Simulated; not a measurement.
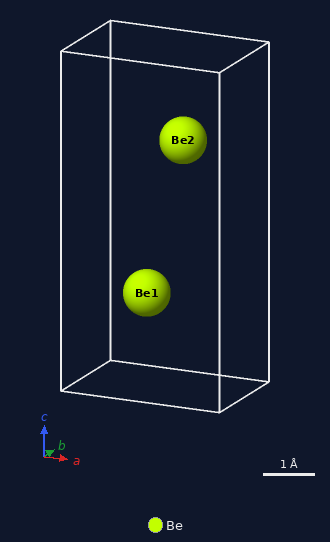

Fig. 1: The input geometry (ball-and-stick view of the cell of the calculation, seen slightly off an axis; atoms are numbered from 1 in the order of the input).

**Single-point calculation of Be**

Be (2 atoms in the cell), computed with DFT, PBE, plane waves, PAW, no spin polarisation.

The structure derives from an entry of the Crystallography Open Database. Some settings of this run were made unusual or wrong on purpose. Figures and captions count atoms from 1; the log counts them from 0 in places.

The input
```yaml
crystal:
  lattice:
    - [4.27111291, 0.0, 0.0]
    - [-2.13555646, 3.69889229, 0.0]
    - [0.0, 0.0, 6.75222813]
  atoms:
    - { symbol: Be, position: [0.3333333333, 0.6666666667, 0.25] }
    - { symbol: Be, position: [0.6666666667, 0.3333333333, 0.75] }
basis:
  ecutwfc: 420
kpoints:
  mp_grid: { grid: [18, 18, 10] }
hamiltonian:
  xc: pbe
scf:
  occupations: { method: gaussian, width: 0.1 }
  max_iter: 75
output:
  forces: true
  eigenvalues: true
  stress: true
```

Launch command:
```bash
dft run input.yaml --threads 2 --pin off --max-ram 5120MiB --backend cpu --events-out ev --progress --plain --runs-dir out
```

Log
```
Engine: dft, x86_64-unknown-linux-gnu
Pseudopotentials: kind: paw
Pseudopotential: Be, paw, valence charge 2, recommended cutoff 420 eV (normal), Be.paw
Functional definition: PBE
  parameter kappa = 0.804
  parameter beta = 0.06672455060314922
  exchange = pbe_x(kappa = kappa, mu = beta*pi^2/3)
  correlation = pbe_c(beta = beta)
Crystal: 2 atoms, lattice volume = 106.674 Å³
Basis set: ecut = 420 eV, 2069 PW (Γ), exchange–correlation on 60×60×96 points (8 copies of the dense FFT grid, shifted against one another)
Bands: 6, of which v1, the nominal top of the filled ones, is band 2 counted from 1 (1 counted from 0)
Symmetry: 24 space group operations
Space group: P63/mmc (ITA 194), of the structure as read, at distance tolerance 4.7e-5 Å
k-points: 222 of 3240
Non-local potential: Be, projectors of the file, l = 0: 2, l = 1: 2, l = 2: 1
PAW form: soft (Blöchl's): semilocal exchange-correlation on the pseudo side does not see the compensation charge
PAW one-centre angular grid: Be, 110 points (default); XC on 64 Gauss nodes
Initial density: superposition of atomic densities (neutral atoms: chi_scale 0, normalization atom), corrected by the library's trained network
Initial wavefunctions: pseudopotential atomic-orbital guess
Functional: x = pbe(κ = 0.804, μ = 0.2195149727645171), c = pbe(β = 0.06672455060314922)
SCF iter   1: F=—  HF=-178.530586 eV  |F-HF|=—  |Δ(HF+E_count)|=         —  Δρ=1.57e-3  dr2=5.71e-3  ethr=1.77e-3  ⟨swp⟩=8.0  Hψ=13833  notcnv=0
preconditioner: auto → none  [insulator: Δε(μ)=0.826 eV  Ē_g=3.680 eV  σ=0.100 eV  W_gap=1.00  n_scr=2 (ndim 8)  ℏωp=7.2 eV  f_vac=0.000  D(μ)=0.00/eV (n_scr^D=0)  ε∞_Penn≈4.8]
SCF iter   2: F=—  HF=-178.533901 eV  |F-HF|=—  |Δ(HF+E_count)|=   3.32e-3  Δρ=7.75e-4  dr2=1.32e-3  ethr=1.43e-4  ⟨swp⟩=1.5  Hψ=3307  notcnv=0
SCF iter   3: F=—  HF=-178.535728 eV  |F-HF|=—  |Δ(HF+E_count)|=   1.83e-3  Δρ=6.37e-5  dr2=6.98e-6  ethr=3.30e-5  ⟨swp⟩=2.0  Hψ=1776  notcnv=0
SCF iter   4: F=—  HF=-178.535735 eV  |F-HF|=—  |Δ(HF+E_count)|=   7.31e-6  Δρ=7.67e-6  dr2=8.89e-8  ethr=1.75e-7  ⟨swp⟩=2.0  Hψ=1776  notcnv=0
iter 5 did not close the SCF: its close was put off for the readings that it lacked (scf_convergence_deferred on its scf_iter line)
SCF iter   5: F=-178.535736 eV  HF=-178.535736 eV  |F-HF|=1.23e-10  |Δ(HF+E_count)|=   1.62e-7  Δρ=5.52e-7  dr2=4.92e-10  ethr=2.22e-9  ⟨swp⟩=2.4  Hψ=1740  notcnv=0
SCF iter   6: F=-178.535736 eV  HF=-178.535736 eV  |F-HF|=4.55e-12  |Δ(HF+E_count)|=  2.27e-10  Δρ=3.31e-8  dr2=1.37e-12  ethr=1.23e-11  ⟨swp⟩=1.0  Hψ=3777  notcnv=0
SCF 1 converged in 6 iterations: F = -178.535736 eV  dr2 = 1.37e-12
  greatest PAW one-centre occupation: 0.474 electrons in one spin orbital (limit 2), on the Be atom at site 1 (counted from 0), in its partial waves of l = 0
SCF converged after 6 iterations
Free energy (F): -178.535736 eV
Harris-Foulkes:  -178.535736 eV  (|F-HF|=4.55e-12)
Internal energy: -178.535736 eV  (E = F + TS)
E sigma→0 (E₀):  -178.535736 eV
Fermi energy:    -1.938388 eV
--- Per-component energies (eV) ---
  E_band       = -13.488403
  E_kinetic    = 17.851407
  E_local      = -21.969746  (includes V_loc(G=0)·N_el)
  E_nonlocal   = 14.222879
  E_hartree    = 3.307979
  E_xc         = -28.463893
  E_vxc        = -27.062199  (∫ρ·V_xc dr)
  E_paw        = -119.297862  (= ΣΔE_a)
  E_vpaw       = -3.146702  (= ΣTr[D̂ρ^β])
  E_aug_tail   = -0.000001  (compensation charges beyond the density's cutoff)
  E_ewald      = -44.186499
  E_smearing   = -0.000000  (= −TS)
  E_closure    = 0.000000  (closes the sum)
  Σ components = -178.535736   (vs F -178.535736, Δ=0.00e0)
--- Forces (eV/Å), atoms counted from 1 ---
  atom   1  Be     0.00000000    -0.00000000     0.00000000
  atom   2  Be     0.00000000     0.00000000    -0.00000000
  max |Σ_I F_I| component: 2.31e-17 eV/Å
--- Stress (GPa, compression-positive) ---
       -1.789453       0.000000      -0.000000
        0.000000      -1.789453       0.000000
       -0.000000       0.000000      -1.983591
  P = ⅓ Tr σ = -1.8542 GPa (-18.542 kbar)
--- Band table (eV; the first three rows and the last of 222) ---
  k-point 0: bands = ["-5.1339", "-3.0614", "-1.5318", "2.0073", "2.0073", "2.4858"]
  k-point 1: bands = ["-5.1066", "-3.2052", "-1.3476", "2.0188", "2.0188", "2.4741"]
  k-point 2: bands = ["-5.0246", "-3.5142", "-0.9187", "2.0519", "2.0519", "2.2947"]
  k-point 221: bands = ["-2.6202", "-2.6202", "-0.8335", "-0.8335", "-0.2992", "-0.2992"]
```

What the run reported

- outcome: converged
- space group (tolerance 0.01 Å): P6₃/mmc (194)
- electrons treated: 4
- free energy: −178.5357 eV
- Fermi energy: −1.938 eV
- gap on the k-point mesh: 0.84 eV
- pressure: −1.85 GPa
- largest force (length of the vector): under 0.001 eV/Å
- hardware: 2 threads of Intel Xeon @ 2.90GHz (Ice Lake), 16 GiB of memory available, shared host
- wall time: 3.2 s (CPU time 6.1 s)
- peak memory: 0.5 GiB

Diagnosis

This input holds a deliberate fault: a lattice typed in bohr (`crystal.lattice`). Numbers in bohr are read as ångström, so the cell is 1.89 times too large and the atoms hardly bond. The run converged all the same; its numbers are those of the faulty input and shouldn't be used.
